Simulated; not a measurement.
# GaH₃+ (doublet): from Hartree-Fock to the top rungs at distance Ga1–H3 = 1.532 Å, cc-pVDZ

How much of the correlation energy of GaH₃+ (doublet) does each wave-function method recover here?

Method: cc-pVDZ, core rule «outside noble gas», up to 14 orbitals frozen; program: unnamed code, Gaussian basis.

Plan: UHF; CCSD(T) on ROHF; CCSD(T) on UHF; BCCD(T) on ROHF; CISD as a restricted active space (open shells left free, so some higher excitations enter); CCSDT(Q) on ROHF; CCSDT(Q) on UHF; CASSCF and MRCISD+Q, 3 electrons in 3 orbitals; CASSCF and NEVPT2, 3 electrons in 3 orbitals; CASSCF and MRCISD+Q, 5 electrons in 7 orbitals; CASSCF and NEVPT2, 5 electrons in 7 orbitals; Full CI.

37 further runs of the same task are left out: 23 for a known fault of the program, 12 that didn't finish, 2 set aside as unsound or not needed. Runs told in other sessions of the task aren't counted.

### Step 1. The system

The geometry derives from a PBE0/def2-TZVP stationary point (not a proven minimum). One bond is set to the value named and the two fragments are kept rigid. No spin-orbit coupling is included. The filled d shell of Ga may be among the frozen orbitals whatever the setting's name suggests.

4 atoms, charge 1, spin multiplicity 2.

Atoms are counted from 1 here; the program's logs count them from 0.

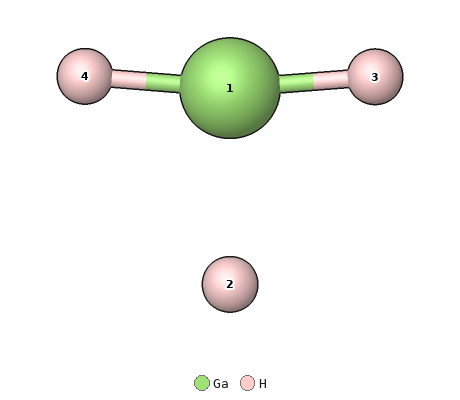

The geometry (gallium green, hydrogen pink); atoms are numbered from 1 in the order of the file.

In the tables R marks a restricted open-shell determinant and U an unrestricted one; 'pair' is the active space of 3 electrons in 3 orbitals; 'valence' is the active space of 5 electrons in 7 orbitals; energies count from the table's Hartree-Fock row.

### Step 2. UHF

The input, in.yaml:

```yaml
crystal:
  periodic: [false, false, false]
  atoms:
    - {symbol: Ga, position_ang: [0.000000, 0.025333, 0.000000]}
    - {symbol: H, position_ang: [0.000000, -2.047258, 0.000000]}
    - {symbol: H, position_ang: [0.000000, 0.147438, -1.527170]}
    - {symbol: H, position_ang: [0.000000, 0.147438, 1.527170]}
basis:
  gaussian: {orbitals: cc-pVDZ}
total_charge: 1
magnetization: {spin_polarized: true, initial_magnetization: 1}
hamiltonian: {xc: hf}
output: {orbitals: {seedname: orbitals}}
```

On the command line:

```
$ dft run in.yaml --threads 1 --pin off --events-out ev --progress --plain --max-ram 2393MiB
```

The program printed:

```text
Functional definition: HF
  name "HF"
  cite "Fock, Z. Phys. 61, 126 (1930) doi:10.1007/BF01340294"
  parent pbe
  exchange = exact_x
  correlation = 0
450 factors; integrals over basis functions are off by at most 1.4e-3 eV
mean field evaluation 1: about -52369.8042 eV, gradient 6.9e0 eV
mean field evaluation 2: about -52369.8101 eV, gradient 6.9e0 eV
mean field evaluation 4: about -52370.6374 eV, gradient 5.9e-1 eV
mean field evaluation 8: about -52370.6457 eV, gradient 1.1e-3 eV
mean field -52370.64568310 eV, -1924.5857307553 hartree, gradient 1.6e-5 eV, S^2 0.752727; 0 other end points of the search recorded, 0 dependent functions left out
reference -52370.64568310 eV, -1924.5857307553 hartree; 17, 16 occupied and 25, 26 virtual orbitals, 450 factors
Total energy: -52370.64568310 eV, -1924.5857307553 hartree
```

Wall time 0.39 s (1 thread of Arm Neoverse V1, shared host).

From the report: ⟨S²⟩ of the determinant 0.753 (pure doublet: 0.75).

### Step 3. CCSD(T) on ROHF

Edit in.yaml of step 2 so:

```diff
@@ -10,4 +10,3 @@
 total_charge: 1
-magnetization: {spin_polarized: true, initial_magnetization: 1}
-hamiltonian: {xc: hf}
-output: {orbitals: {seedname: orbitals}}
+magnetization: {spin_polarized: false, initial_magnetization: 1}
+correlation: {method: ccsd_t, electrons: outside_noble_gas}
```

Same command.

The program printed, shortened:

```text
Functional definition: HF
  name "HF"
  cite "Fock, Z. Phys. 61, 126 (1930) doi:10.1007/BF01340294"
  parent pbe
[...]
450 factors; integrals over basis functions are off by at most 1.4e-3 eV
[...]
mean field -52370.62913601 eV, -1924.5851226610 hartree, gradient 6.1e-7 eV, S^2 0.750000; 0 other end points of the search recorded, 0 dependent functions left out
14 core orbitals not correlated: weight in the atoms' cores, before any rotation towards them, 0.997 or more for the frozen orbitals, at most 0.001 for the correlated occupied ones
reference -52370.62913601 eV, -1924.5851226610 hartree; 3, 2 occupied and 25, 26 virtual orbitals, 450 factors
second order -1.39935773 eV of doubles, -0.00897425 eV of singles
cycle   1  -1.73514309 eV  change   -3.3e-1 eV  update   4.7e-2
[...]
cycle  10  -1.89305166 eV  change   -3.2e-6 eV  update   2.6e-6
perturbative correction -0.02211190 eV, -0.0008125975 hartree
Total energy: -52372.54429957 eV, -1924.6555036238 hartree
```

Wall time 0.78 s (1 thread of Arm Neoverse V1, shared host).

From the report: correlation -1.9152 eV; T1 0.019; largest double amplitude 0.06.

### Step 4. CCSD(T) on UHF

Edit in.yaml of step 3 so:

```diff
@@ -10,3 +10,3 @@
 total_charge: 1
-magnetization: {spin_polarized: false, initial_magnetization: 1}
+magnetization: {spin_polarized: true, initial_magnetization: 1}
 correlation: {method: ccsd_t, electrons: outside_noble_gas}
```

Same command.

The program printed, shortened:

```text
Functional definition: HF
  name "HF"
  cite "Fock, Z. Phys. 61, 126 (1930) doi:10.1007/BF01340294"
  parent pbe
[...]
450 factors; integrals over basis functions are off by at most 1.4e-3 eV
[...]
mean field -52370.64568310 eV, -1924.5857307553 hartree, gradient 2.9e-6 eV, S^2 0.752727; 0 other end points of the search recorded, 0 dependent functions left out
14 core orbitals not correlated: weight in the atoms' cores, before any rotation towards them, 0.997 or more for the frozen orbitals, at most 0.001 for the correlated occupied ones
reference -52370.64568310 eV, -1924.5857307553 hartree; 3, 2 occupied and 25, 26 virtual orbitals, 450 factors
second order -1.39725327 eV of doubles, -0.00000000 eV of singles
cycle   1  -1.72254284 eV  change   -3.3e-1 eV  update   4.6e-2
[...]
cycle  10  -1.87732257 eV  change   -3.1e-6 eV  update   2.8e-6
perturbative correction -0.02194411 eV, -0.0008064310 hartree
Total energy: -52372.54494978 eV, -1924.6555275184 hartree
```

It took 0.69 s on 1 thread of Arm Neoverse V1, shared host.

From the report: ⟨S²⟩ of the determinant 0.753 (pure doublet: 0.75); correlation -1.8993 eV; T1 0.013; largest double amplitude 0.06.

### Step 5. BCCD(T) on ROHF

Edit in.yaml of step 4 so:

```diff
@@ -10,3 +10,3 @@
 total_charge: 1
-magnetization: {spin_polarized: true, initial_magnetization: 1}
-correlation: {method: ccsd_t, electrons: outside_noble_gas}
+magnetization: {spin_polarized: false, initial_magnetization: 1}
+correlation: {method: bccd_t, electrons: outside_noble_gas}
```

The command is unchanged.

The program printed, shortened:

```text
Functional definition: HF
  name "HF"
  cite "Fock, Z. Phys. 61, 126 (1930) doi:10.1007/BF01340294"
  parent pbe
[...]
450 factors; integrals over basis functions are off by at most 1.4e-3 eV
[...]
mean field -52370.62913601 eV, -1924.5851226610 hartree, gradient 6.1e-7 eV, S^2 0.750000; 0 other end points of the search recorded, 0 dependent functions left out
14 core orbitals not correlated: weight in the atoms' cores, before any rotation towards them, 0.997 or more for the frozen orbitals, at most 0.001 for the correlated occupied ones
reference -52370.62913601 eV, -1924.5851226610 hartree; 3, 2 occupied and 25, 26 virtual orbitals, 450 factors
second order -1.39935773 eV of doubles, -0.00897425 eV of singles
cycle   1  -1.74133993 eV  change   -3.3e-1 eV  update   4.7e-2
[...]
cycle  10  -1.89332960 eV  change   -4.3e-6 eV  update   3.1e-6
perturbative correction -0.02238990 eV, -0.0008228137 hartree
Total energy: -52372.54485551 eV, -1924.6555240543 hartree
```

Wall time 0.93 s (1 thread of Arm Neoverse V1, shared host).

From the report: correlation -1.9157 eV; largest double amplitude 0.06.

### Step 6. CISD as a restricted active space (open shells left free, so some higher excitations enter)

Edit in.yaml of step 5 so:

```diff
@@ -11,2 +11,2 @@
 magnetization: {spin_polarized: false, initial_magnetization: 1}
-correlation: {method: bccd_t, electrons: outside_noble_gas}
+correlation: {active_space: {ras: {orbitals: [2, 1, 25], electrons: 5, max_holes: 2, max_particles: 2}, fixed_orbitals: true}}
```

The command is unchanged.

The program printed:

```text
Functional definition: HF
  name "HF"
  cite "Fock, Z. Phys. 61, 126 (1930) doi:10.1007/BF01340294"
  parent pbe
  exchange = exact_x
  correlation = 0
450 factors; integrals over basis functions are off by at most 1.4e-3 eV
mean field evaluation 1: about -52369.7408 eV, gradient 8.2e0 eV
mean field evaluation 2: about -52369.7467 eV, gradient 8.2e0 eV
mean field evaluation 4: about -52370.6279 eV, gradient 4.9e-1 eV
mean field evaluation 8: about -52370.6291 eV, gradient 1.6e-4 eV
mean field -52370.62913601 eV, -1924.5851226610 hartree, gradient 6.1e-7 eV, S^2 0.750000; 0 other end points of the search recorded, 0 dependent functions left out
reference -52370.62913601 eV, -1924.5851226610 hartree; 17, 16 occupied and 25, 26 virtual orbitals, 450 factors
state -52372.48719845 eV, -1924.6534051961 hartree
Total energy: -52372.48719845 eV, -1924.6534051961 hartree
```

Run time: 0.87 s. Hardware: 1 thread of Arm Neoverse V1, shared host.

From the report: 2,099 determinants.

### Step 7. CCSDT(Q) on ROHF

Edit in.yaml of step 6 so:

```diff
@@ -11,2 +11,2 @@
 magnetization: {spin_polarized: false, initial_magnetization: 1}
-correlation: {active_space: {ras: {orbitals: [2, 1, 25], electrons: 5, max_holes: 2, max_particles: 2}, fixed_orbitals: true}}
+correlation: {method: ccsdt_q, electrons: outside_noble_gas}
```

Launched as before.

The program printed, shortened:

```text
Functional definition: HF
  name "HF"
  cite "Fock, Z. Phys. 61, 126 (1930) doi:10.1007/BF01340294"
  parent pbe
[...]
819 factors; integrals over basis functions are off by at most 1.9e-7 eV
[...]
mean field -52370.62923225 eV, -1924.5851261975 hartree, gradient 6.8e-7 eV, S^2 0.750000; 0 other end points of the search recorded, 0 dependent functions left out
14 core orbitals not correlated: weight in the atoms' cores, before any rotation towards them, 0.997 or more for the frozen orbitals, at most 0.001 for the correlated occupied ones
reference -52370.62923225 eV, -1924.5851261975 hartree; 3, 2 occupied and 25, 26 virtual orbitals, 819 factors
second order -1.39938835 eV of doubles, -0.00897428 eV of singles
cycle   1  -1.73515760 eV  change   -3.3e-1 eV  update   4.8e-2
[...]
cycle  14  -1.92448023 eV  change    1.1e-7 eV  update   2.6e-7
perturbative correction -0.00056001 eV, -0.0000205802 hartree
Total energy: -52372.55427249 eV, -1924.6558701218 hartree
```

Wall time 3.6 s (1 thread of Arm Neoverse V1, shared host).

From the report: correlation -1.9250 eV; T1 0.020; largest double amplitude 0.07.

### Step 8. CCSDT(Q) on UHF

Edit in.yaml of step 7 so:

```diff
@@ -10,3 +10,3 @@
 total_charge: 1
-magnetization: {spin_polarized: false, initial_magnetization: 1}
+magnetization: {spin_polarized: true, initial_magnetization: 1}
 correlation: {method: ccsdt_q, electrons: outside_noble_gas}
```

Same command.

The program printed, shortened:

```text
Functional definition: HF
  name "HF"
  cite "Fock, Z. Phys. 61, 126 (1930) doi:10.1007/BF01340294"
  parent pbe
[...]
819 factors; integrals over basis functions are off by at most 1.9e-7 eV
[...]
mean field -52370.64577919 eV, -1924.5857342866 hartree, gradient 3.0e-6 eV, S^2 0.752727; 0 other end points of the search recorded, 0 dependent functions left out
14 core orbitals not correlated: weight in the atoms' cores, before any rotation towards them, 0.997 or more for the frozen orbitals, at most 0.001 for the correlated occupied ones
reference -52370.64577919 eV, -1924.5857342866 hartree; 3, 2 occupied and 25, 26 virtual orbitals, 819 factors
second order -1.39728404 eV of doubles, -0.00000000 eV of singles
cycle   1  -1.72255749 eV  change   -3.3e-1 eV  update   4.8e-2
[...]
cycle  14  -1.90849114 eV  change    1.1e-7 eV  update   2.4e-7
perturbative correction -0.00054894 eV, -0.0000201733 hartree
Total energy: -52372.55481927 eV, -1924.6558902156 hartree
```

Run time: 3.4 s. Hardware: 1 thread of Arm Neoverse V1, shared host.

From the report: ⟨S²⟩ of the determinant 0.753 (pure doublet: 0.75); correlation -1.9090 eV; T1 0.014; largest double amplitude 0.07.

### Step 9. CASSCF and MRCISD+Q, 3 electrons in 3 orbitals

Edit in.yaml of step 8 so:

```diff
@@ -10,3 +10,3 @@
 total_charge: 1
-magnetization: {spin_polarized: true, initial_magnetization: 1}
-correlation: {method: ccsdt_q, electrons: outside_noble_gas}
+magnetization: {spin_polarized: false, initial_magnetization: 1}
+correlation: {method: fic_mrcisd_q, electrons: outside_noble_gas, active_space: {window: {electrons: 3, orbitals: 3}}}
```

Launched as before.

The program printed, shortened:

```text
Functional definition: HF
  name "HF"
  cite "Fock, Z. Phys. 61, 126 (1930) doi:10.1007/BF01340294"
  parent pbe
[...]
450 factors; integrals over basis functions are off by at most 1.4e-3 eV
[...]
mean field -52370.62913601 eV, -1924.5851226610 hartree, gradient 6.1e-7 eV, S^2 0.750000; 0 other end points of the search recorded, 0 dependent functions left out
reference -52370.62913601 eV, -1924.5851226610 hartree; 17, 16 occupied and 25, 26 virtual orbitals, 450 factors
state -52371.05427121 eV, -1924.6007460915 hartree
contracted CI cycle   1: correlation 0.00000000 eV, 0.0000000000 hartree, residual 8.60e0 eV
contracted CI cycle   2: correlation -1.38194578 eV, -0.0507855709 hartree, residual 1.75e0 eV
contracted CI cycle   3: correlation -1.44754403 eV, -0.0531962618 hartree, residual 6.61e-1 eV
contracted CI cycle   4: correlation -1.45817567 eV, -0.0535869674 hartree, residual 2.67e-1 eV
contracted CI cycle   5: correlation -1.46003182 eV, -0.0536551797 hartree, residual 9.88e-2 eV
contracted CI cycle   6: correlation -1.46027004 eV, -0.0536639343 hartree, residual 4.38e-2 eV
contracted CI cycle   7: correlation -1.46030982 eV, -0.0536653959 hartree, residual 1.57e-2 eV
contracted CI cycle   8: correlation -1.46031574 eV, -0.0536656138 hartree, residual 6.44e-3 eV
contracted CI cycle   9: correlation -1.46031678 eV, -0.0536656517 hartree, residual 2.40e-3 eV
contracted CI cycle  10: correlation -1.46031692 eV, -0.0536656570 hartree, residual 9.29e-4 eV
state -52371.05427121 eV, -1924.6007460915 hartree; corrected -52372.57254461 eV, -1924.6565416096 hartree
Total energy: -52372.57254461 eV, -1924.6565416096 hartree
```

It took 1.6 s on 1 thread of Arm Neoverse V1, shared host.

From the report: 9 determinants; active occupations 1.97, 1.00, 0.03.

(Continued in part 2 of 2.)
